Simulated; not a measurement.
## Run report: NaGdSe₂, single-point calculation (part 1 of 2)

NaGdSe₂ (R-3m, 4 atoms in the cell), computed with DFT, PBE, PAW with the program's default frozen-core files, scalar-relativistic, spin-polarised.

The structure derives from a Materials Project entry. It belongs to a series of runs on one base structure; here: total moment held at 4.2 μB, PAW files. Figures and captions count atoms from 1; the log counts them from 0 in places.

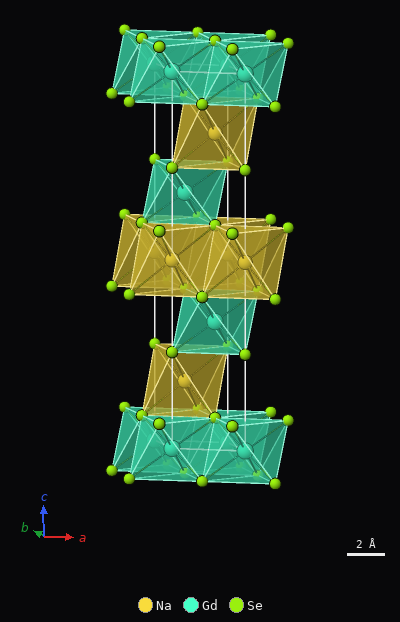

Fig. 1: The structure as given in the input (polyhedral view of the cell 3 times as large as that of the calculation, set on its symmetry axes, seen slightly off an axis; polyhedra are completed across the faces of the cell).

Input
```yaml
crystal:
  lattice:
    - [2.0853537864, 1.20397957, 6.9123453563]
    - [-2.0853537864, 1.20397957, 6.9123453563]
    - [0.0, -2.4079591399, 6.9123453563]
  atoms:
    - { symbol: Na, position: [0.5, 0.5, 0.5] }
    - { symbol: Gd, position: [0.0, 0.0, 0.0], spin: 4.2 }
    - { symbol: Se, position: [0.74453381, 0.74453381, 0.74453381] }
    - { symbol: Se, position: [0.25546619, 0.25546619, 0.25546619] }
magnetization:
  spin_polarized: true
  initial_magnetization: 4.2
  spin_locking: { lock_magnetization: hard }
kpoints:
  mp_grid: { grid: [6, 6, 6] }
scf:
  occupations: { method: fermi_dirac, width: 0.02 }
hamiltonian:
  xc: pbe
  pseudopotentials: { kind: paw }
output:
  forces: true
  stress: true
  eigenvalues: true
  write_density: true
  write_potential: true
  elf: true
  volumetric_format: npy
```

Hardware: 2 threads of Arm Neoverse V1, 24 GiB of memory available, shared host.

Launched with:
```bash
dft run input.yaml --threads 2 --pin off --max-ram 6144MiB --backend cpu --events-out ev --progress --plain --runs-dir out
```

What the program printed
```
Warning: where an SCF of this run starts from atoms to list the orders of its open shells, Gd (site 1, from 0) starts with 6.64 μB on its 4f shell, in the place of the 4.20 μB that the deck gives it: an open f shell starts with all that it can hold by Hund's first rule. To start from spheres of the given moment, type scf.initial_density.shell_occupations: []
Warning: output.stress: scf.convergence.dr2_threshold = 1e-7 eV (the SCF's general default) is looser than the 4e-10 eV advised for a printed stress (1e-10 eV for each atom of the cell: 4). What an SCF threshold leaves in a stress goes as its square root, and in the free energy as the threshold itself, and one threshold admits the most on a small cell: of the crystals measured, under no hybrid functional and no lock of the moments, on runs that ended without the residual-converged pass, on stresses that held no estimate of that error, the worst erred by over 100 MPa in a component at 1e-7 eV an atom and by under 5 at 1e-10. Set scf.convergence.dr2_threshold to 4e-10 eV or tighter. The threshold is an SCF's pass mark: one that does not reach it within its budget of iterations ends unconverged, or closes short of it on a stop that the run arms, and scf.convergence.dr2_threshold's page says what that costs each kind of run
basis.fft_grid_basis auto: the FFT boxes are laid along the combinations [[1, -1, 0], [0, 1, 0], [0, -1, 1]] of the cell's own vectors, 4.171, 7.320 and 4.171 Å long. The dense box has 30×50×30 points. Along the cell's own vectors, as sized, it would have 50×50×50, 2.78 times as many. Of the 12 symmetry operations that the crystal satisfies within crystal.symmetry.tolerance (time reversal apart; of a slab, those that keep its plane) the dense box along the cell's own vectors carries 12, and the one as laid loses 8 of those. basis.fft_grid_basis: typed keeps the cell's own vectors: state it where this run's energies or levels are differenced outside the engine with another run's, or held beside a run that keeps those vectors. Those combinations have planes normal to reciprocal vector 3, as the cell's own vectors have. Each planar average written beside output.write_density, output.write_potential has a row for each plane of the box: 30. The volumetric files lie along those combinations, not along the cell's own vectors: a cube or XSF file states them, and fields.json those of NumPy files.
Engine: dft, aarch64-unknown-linux-gnu
Pseudopotentials: kind: paw
Pseudopotential: Na, paw, valence charge 9, recommended cutoff 420 eV (normal), Na.paw
Pseudopotential: Gd, paw, valence charge 18, recommended cutoff 420 eV (normal), Gd.paw
Pseudopotential: Se, paw, valence charge 16, recommended cutoff 420 eV (normal), Se.paw
Functional definition: PBE
  parameter kappa = 0.804
  parameter beta = 0.06672455060314922
  exchange = pbe_x(kappa = kappa, mu = beta*pi^2/3)
  correlation = pbe_c(beta = beta)
Crystal: 4 atoms, lattice volume = 104.130 Å³
Basis set: ecut = 420 eV, 2015 PW (Γ), FFT grids on a1−a2, a2, −a2+a3, exchange–correlation on 60×100×60 points (8 copies of the dense FFT grid, shifted against one another)
Bands: 38, of which v1, the nominal top of the filled ones, is band 30 counted from 1 (29 counted from 0)
Symmetry: 12 space group operations
Space group: R-3m (ITA 166), of the structure as read, at distance tolerance 4.7e-5 Å
Magnetic group: BNS 166.97 (UNI 1327), of the structure as read, at distance tolerance 4.7e-5 Å
k-points: 32 of 216
Non-local potential: Na, projectors of the file, l = 0: 3, l = 1: 2, l = 2: 1
Non-local potential: Gd, projectors of the file, l = 0: 3, l = 1: 2, l = 2: 2, l = 3: 3
Non-local potential: Se, projectors of the file, l = 0: 2, l = 1: 2, l = 2: 3, l = 3: 1
PAW form: soft (Blöchl's): semilocal exchange-correlation on the pseudo side does not see the compensation charge
PAW one-centre angular grid: Na, 110 points (default); XC on 64 Gauss nodes
PAW one-centre angular grid: Gd, 590 points (default); XC on 64 Gauss nodes
PAW one-centre angular grid: Se, 590 points (default); XC on 64 Gauss nodes
Initial density: superposition of atomic densities (chi_scale 0.1, normalization cell, long waves kept (reshape's long-wave potential 0.02 eV rms))
Starting moments: Σ|m| = 4.2 μB on 1 of 4 sites
Initial wavefunctions: pseudopotential atomic-orbital guess
Functional: x = pbe(κ = 0.804, μ = 0.2195149727645171), c = pbe(β = 0.06672455060314922)
SCF iter   1: F=—  HF=-21763.170442 eV  |F-HF|=—  |Δ(HF+E_count)|=         —  Δρ=5.25e-2 (↑4.54e-2 ↓5.25e-2)  dr2=2.05e1  dr2_m=3.17e-1  M=4.200 μB ∫|m|=7.823 μB  β_m=0.30  ethr=3.10e-3  ⟨swp⟩=5.8  Hψ=8780  notcnv=0
preconditioner: auto → Kerker (q_TF=auto, 2.482 Å⁻¹)  [metal: Δε(μ)=0.002 eV  Ē_g=5.799 eV  σ=0.020 eV  W_gap=0.03  n_scr=28 (ndim 8)  ℏωp=17.5 eV  f_vac=0.001  D(μ)=11.79/eV (n_scr^D=140)]
spin=Collinear: Kerker preconditioning applied to the charge; magnetization (m = ρ↑ − ρ↓) channel mixes plain (no charge-response kernel on spin).
SCF iter   2: F=—  HF=-21761.197516 eV  |F-HF|=—  |Δ(HF+E_count)|=    1.97e0  Δρ=3.94e-2 (↑2.63e-2 ↓3.94e-2)  dr2=7.51e0  dr2_m=4.21e-1  M=4.200 μB ∫|m|=7.439 μB  β_m=0.46  ethr=3.10e-3  ⟨swp⟩=3.6  Hψ=5314  notcnv=0  defer=40
SCF iter   3: F=—  HF=-21759.842828 eV  |F-HF|=—  |Δ(HF+E_count)|=    1.35e0  Δρ=3.20e-2 (↑1.85e-2 ↓3.20e-2)  dr2=1.47e0  dr2_m=5.25e-1  M=4.200 μB ∫|m|=6.709 μB  β_m=0.42  ethr=3.10e-3  ⟨swp⟩=3.4  Hψ=4915  notcnv=0  defer=46
SCF iter   4: F=—  HF=-21759.762749 eV  |F-HF|=—  |Δ(HF+E_count)|=   8.01e-2  Δρ=4.06e-2 (↑4.06e-2 ↓3.17e-2)  dr2=2.16e-1  dr2_m=1.21e0  M=4.200 μB ∫|m|=5.471 μB  β_m=0.83  ethr=2.50e-3  ⟨swp⟩=3.2  Hψ=4823  notcnv=0  defer=55
SCF iter   5: F=—  HF=-21759.775403 eV  |F-HF|=—  |Δ(HF+E_count)|=         —  Δρ=2.73e-2 (↑2.73e-2 ↓9.94e-3)  dr2=3.64e-1  dr2_m=3.15e-1  M=4.200 μB ∫|m|=5.255 μB  β_m=0.83  ethr=3.67e-4  ⟨swp⟩=3.0  Hψ=4319  notcnv=0  defer=92
Mixer restart at iter 5: flushing history
SCF iter   6: F=—  HF=-21760.058427 eV  |F-HF|=—  |Δ(HF+E_count)|=   2.83e-1  Δρ=7.96e-3 (↑7.44e-3 ↓7.96e-3)  dr2=1.78e-1  dr2_m=3.99e-3  M=4.200 μB ∫|m|=5.269 μB  β_m=0.71  ethr=3.67e-4  ⟨swp⟩=4.7  Hψ=5932  notcnv=0  defer=92
SCF iter   7: F=—  HF=-21761.924928 eV  |F-HF|=—  |Δ(HF+E_count)|=         —  Δρ=3.83e-2 (↑3.61e-2 ↓3.83e-2)  dr2=1.49e-1  dr2_m=1.29e0  M=4.200 μB ∫|m|=5.106 μB  β_m=1.00  ethr=3.02e-4  ⟨swp⟩=4.6  Hψ=5786  notcnv=0  defer=111
Mixer restart at iter 7: flushing history
SCF iter   8: F=—  HF=-21760.311193 eV  |F-HF|=—  |Δ(HF+E_count)|=    1.61e0  Δρ=8.36e-3 (↑8.36e-3 ↓4.66e-3)  dr2=1.01e-1  dr2_m=1.06e-2  M=4.200 μB ∫|m|=5.147 μB  β_m=0.71  ethr=8.47e-5  ⟨swp⟩=4.4  Hψ=6702  notcnv=0  defer=89
SCF iter   9: F=—  HF=-21760.253273 eV  |F-HF|=—  |Δ(HF+E_count)|=   5.79e-2  Δρ=1.13e-2 (↑1.13e-2 ↓3.22e-3)  dr2=1.96e-1  dr2_m=1.92e-2  M=4.200 μB ∫|m|=5.031 μB  β_m=0.54  ethr=8.47e-5  ⟨swp⟩=5.0  Hψ=6355  notcnv=0  defer=83
SCF iter  10: F=—  HF=-21760.168807 eV  |F-HF|=—  |Δ(HF+E_count)|=   8.45e-2  Δρ=2.57e-3 (↑2.57e-3 ↓1.24e-3)  dr2=1.16e-2  dr2_m=2.20e-3  M=4.200 μB ∫|m|=5.071 μB  β_m=0.77  ethr=8.47e-5  ⟨swp⟩=4.6  Hψ=5424  notcnv=0  defer=87
SCF iter  11: F=—  HF=-21760.172449 eV  |F-HF|=—  |Δ(HF+E_count)|=   3.64e-3  Δρ=3.47e-4 (↑2.61e-4 ↓3.47e-4)  dr2=4.53e-4  dr2_m=3.47e-5  M=4.200 μB ∫|m|=5.062 μB  β_m=0.84  ethr=1.97e-5  ⟨swp⟩=3.0  Hψ=4741  notcnv=0  defer=86
SCF iter  12: F=—  HF=-21760.172527 eV  |F-HF|=—  |Δ(HF+E_count)|=   7.86e-5  Δρ=1.49e-4 (↑1.49e-4 ↓1.16e-4)  dr2=7.46e-5  dr2_m=4.37e-6  M=4.200 μB ∫|m|=5.065 μB  β_m=0.84  ethr=7.68e-7  ⟨swp⟩=2.0  Hψ=4530  notcnv=0  defer=85
SCF iter  13: F=—  HF=-21760.172537 eV  |F-HF|=—  |Δ(HF+E_count)|=   1.01e-5  Δρ=8.69e-5 (↑8.69e-5 ↓6.19e-5)  dr2=2.11e-5  dr2_m=6.56e-7  M=4.200 μB ∫|m|=5.066 μB  β_m=0.81  ethr=1.27e-7  ⟨swp⟩=2.0  Hψ=4471  notcnv=0  defer=85
SCF iter  14: F=—  HF=-21760.172542 eV  |F-HF|=—  |Δ(HF+E_count)|=   4.35e-6  Δρ=5.83e-5 (↑5.83e-5 ↓3.74e-5)  dr2=1.23e-5  dr2_m=1.70e-7  M=4.200 μB ∫|m|=5.067 μB  β_m=0.91  ethr=3.57e-8  ⟨swp⟩=2.0  Hψ=4270  notcnv=0  defer=85
SCF iter  15: F=—  HF=-21760.172548 eV  |F-HF|=—  |Δ(HF+E_count)|=   6.22e-6  Δρ=1.30e-5 (↑1.30e-5 ↓1.02e-5)  dr2=1.11e-6  dr2_m=1.16e-8  M=4.200 μB ∫|m|=5.068 μB  β_m=0.95  ethr=2.08e-8  ⟨swp⟩=2.0  Hψ=3651  notcnv=0  defer=85
SCF iter  16: F=—  HF=-21760.172548 eV  |F-HF|=—  |Δ(HF+E_count)|=         —  Δρ=6.21e-6 (↑6.21e-6 ↓4.44e-6)  dr2=2.70e-7  dr2_m=4.98e-9  M=4.200 μB ∫|m|=5.067 μB  β_m=1.00  ethr=1.88e-9  ⟨swp⟩=2.0  Hψ=3354  notcnv=0  defer=85
Mixer restart at iter 16: flushing history
SCF iter  17: F=—  HF=-21767.455016 eV  |F-HF|=—  |Δ(HF+E_count)|=         —  Δρ=1.04e-1 (↑9.49e-2 ↓1.04e-1)  dr2=4.87e-1  dr2_m=9.38e0  M=4.200 μB ∫|m|=8.711 μB  β_m=1.00  ethr=8.47e-5  ⟨swp⟩=6.6  Hψ=6435  notcnv=0  defer=89
Mixer restart at iter 17: flushing history
SCF iter  18: F=—  HF=-21759.316293 eV  |F-HF|=—  |Δ(HF+E_count)|=    8.14e0  Δρ=3.54e-2 (↑2.61e-2 ↓3.54e-2)  dr2=9.18e-2  dr2_m=8.91e-1  M=4.200 μB ∫|m|=7.480 μB  β_m=0.95  ethr=8.47e-5  ⟨swp⟩=4.8  Hψ=6964  notcnv=0  defer=121
SCF iter  19: F=—  HF=-21759.670225 eV  |F-HF|=—  |Δ(HF+E_count)|=   3.54e-1  Δρ=3.48e-2 (↑3.48e-2 ↓2.25e-2)  dr2=2.13e-1  dr2_m=7.73e-1  M=4.200 μB ∫|m|=6.487 μB  β_m=0.98  ethr=8.47e-5  ⟨swp⟩=5.0  Hψ=7079  notcnv=0  defer=56
SCF iter  20: F=—  HF=-21759.770861 eV  |F-HF|=—  |Δ(HF+E_count)|=         —  Δρ=3.63e-2 (↑1.81e-2 ↓3.63e-2)  dr2=3.18e-1  dr2_m=6.85e-1  M=4.200 μB ∫|m|=5.633 μB  β_m=0.98  ethr=8.47e-5  ⟨swp⟩=4.7  Hψ=6894  notcnv=0  defer=69
Mixer restart at iter 20: flushing history
SCF iter  21: F=—  HF=-21760.339987 eV  |F-HF|=—  |Δ(HF+E_count)|=   5.69e-1  Δρ=3.53e-2 (↑3.53e-2 ↓1.13e-2)  dr2=6.91e-1  dr2_m=4.99e-1  M=4.200 μB ∫|m|=4.943 μB  β_m=0.95  ethr=8.47e-5  ⟨swp⟩=5.8  Hψ=7284  notcnv=0  defer=92
SCF iter  22: F=—  HF=-21760.508239 eV  |F-HF|=—  |Δ(HF+E_count)|=   1.68e-1  Δρ=2.44e-2 (↑2.44e-2 ↓1.13e-2)  dr2=1.06e0  dr2_m=4.79e-2  M=4.200 μB ∫|m|=5.214 μB  β_m=0.75  ethr=8.47e-5  ⟨swp⟩=4.8  Hψ=6280  notcnv=0  defer=153
SCF iter  23: F=—  HF=-21759.835967 eV  |F-HF|=—  |Δ(HF+E_count)|=   6.72e-1  Δρ=5.09e-3 (↑5.09e-3 ↓2.97e-3)  dr2=8.70e-3  dr2_m=1.46e-2  M=4.200 μB ∫|m|=5.010 μB  β_m=0.88  ethr=8.47e-5  ⟨swp⟩=5.0  Hψ=6311  notcnv=0  defer=151
SCF iter  24: F=—  HF=-21759.838215 eV  |F-HF|=—  |Δ(HF+E_count)|=         —  Δρ=3.78e-3 (↑3.40e-3 ↓3.78e-3)  dr2=1.30e-3  dr2_m=1.22e-2  M=4.200 μB ∫|m|=5.022 μB  ethr=1.47e-5  ⟨swp⟩=2.8  Hψ=5369  notcnv=0  defer=147
Mixer restart at iter 24: flushing history
SCF iter  25: F=—  HF=-21760.172548 eV  |F-HF|=—  |Δ(HF+E_count)|=         —  Δρ=1.71e-5 (↑1.71e-5 ↓5.59e-6)  dr2=7.70e-7  dr2_m=4.50e-8  M=4.200 μB ∫|m|=5.068 μB  β_m=0.88  ethr=4.58e-10  ⟨swp⟩=5.0  Hψ=7592  notcnv=0  defer=76
SCF iter  26: F=—  HF=-21763.732128 eV  |F-HF|=—  |Δ(HF+E_count)|=         —  Δρ=1.90e-2 (↑1.70e-2 ↓1.90e-2)  dr2=6.75e-3  dr2_m=3.07e-1  M=4.200 μB ∫|m|=5.037 μB  β_m=1.00  ethr=4.58e-10  ⟨swp⟩=2.5  Hψ=4307  notcnv=0  defer=74
Mixer restart at iter 26: flushing history
SCF iter  27: F=—  HF=-21760.189588 eV  |F-HF|=—  |Δ(HF+E_count)|=    3.54e0  Δρ=3.20e-3 (↑3.20e-3 ↓2.33e-3)  dr2=2.46e-2  dr2_m=2.44e-4  M=4.200 μB ∫|m|=5.045 μB  β_m=0.88  ethr=8.47e-5  ⟨swp⟩=4.0  Hψ=5144  notcnv=0  defer=86
SCF iter  28: F=—  HF=-21760.200145 eV  |F-HF|=—  |Δ(HF+E_count)|=   1.06e-2  Δρ=5.99e-3 (↑5.99e-3 ↓1.82e-3)  dr2=5.31e-2  dr2_m=4.53e-3  M=4.200 μB ∫|m|=4.997 μB  β_m=0.59  ethr=4.17e-5  ⟨swp⟩=5.4  Hψ=6013  notcnv=0  defer=69  recentre
SCF iter  29: F=—  HF=-21760.165633 eV  |F-HF|=—  |Δ(HF+E_count)|=   3.45e-2  Δρ=4.14e-4 (↑4.14e-4 ↓3.68e-4)  dr2=1.44e-4  dr2_m=1.27e-4  M=4.200 μB ∫|m|=5.021 μB  β_m=0.81  ethr=4.17e-5  ⟨swp⟩=4.0  Hψ=5126  notcnv=0  defer=75
SCF iter  30: F=—  HF=-21760.165782 eV  |F-HF|=—  |Δ(HF+E_count)|=         —  Δρ=2.08e-4 (↑2.08e-4 ↓9.52e-5)  dr2=1.55e-4  dr2_m=3.74e-6  M=4.200 μB ∫|m|=5.017 μB  ethr=2.45e-7  ⟨swp⟩=2.2  Hψ=4052  notcnv=0  defer=75
Mixer restart at iter 30: flushing history
SCF iter  31: F=—  HF=-21760.172548 eV  |F-HF|=—  |Δ(HF+E_count)|=         —  Δρ=1.84e-5 (↑1.84e-5 ↓5.84e-6)  dr2=5.20e-7  dr2_m=4.58e-8  M=4.200 μB ∫|m|=5.067 μB  β_m=0.81  ethr=4.58e-10  ⟨swp⟩=6.6  Hψ=8308  notcnv=0  defer=71
SCF iter  32: F=—  HF=-21760.172549 eV  |F-HF|=—  |Δ(HF+E_count)|=   3.62e-7  Δρ=1.75e-5 (↑1.75e-5 ↓6.20e-6)  dr2=5.28e-7  dr2_m=3.49e-8  M=4.200 μB ∫|m|=5.068 μB  β_m=0.60  ethr=4.58e-10  ⟨swp⟩=2.9  Hψ=4462  notcnv=0  defer=71
SCF iter  33: F=—  HF=-21760.172548 eV  |F-HF|=—  |Δ(HF+E_count)|=   4.69e-7  Δρ=2.44e-6 (↑2.44e-6 ↓1.98e-6)  dr2=5.16e-8  dr2_m=4.40e-10  M=4.200 μB ∫|m|=5.068 μB  β_m=0.80  ethr=4.58e-10  ⟨swp⟩=2.2  Hψ=3664  notcnv=0  defer=71
SCF iter  34: F=-21760.172548 eV  HF=-21760.172548 eV  |F-HF|=3.81e-8  |Δ(HF+E_count)|=   3.60e-8  Δρ=3.84e-6 (↑3.84e-6 ↓1.47e-6)  dr2=3.60e-8  dr2_m=1.65e-9  M=4.200 μB ∫|m|=5.067 μB  ethr=8.75e-11  ⟨swp⟩=10.3  Hψ=15830  notcnv=0
SCF 1 converged in 34 iterations: F = -21760.172548 eV  dr2 = 3.60e-8
  greatest PAW one-centre occupation: 1.000 electrons in one spin orbital (limit 2), on the Se atom at site 3 (counted from 0), in its partial waves of l = 2
Symmetry: 4 space group operations
k-points: 68 of 216
Initial density: read from a saved state, or passed on in memory by an earlier SCF of this step, an earlier step, the calling program or the single point that the run made first
Starting moments: Σ|m| = 4.2 μB on 1 of 4 sites; this step starts from the density that it was given
Initial wavefunctions: those read from a saved state, or passed on in memory by an earlier step or the calling program
iter 1 solved again at ethr=6.11e-11 eV; its pass at ethr=1.69e-6 eV (dr2=3.60e-8 eV) is discarded
```

Time and hardware: the run behind this (4 atoms in its input) took 7 min on 2 threads of Arm Neoverse V1. The machine was shared with other jobs. The program was a development build.
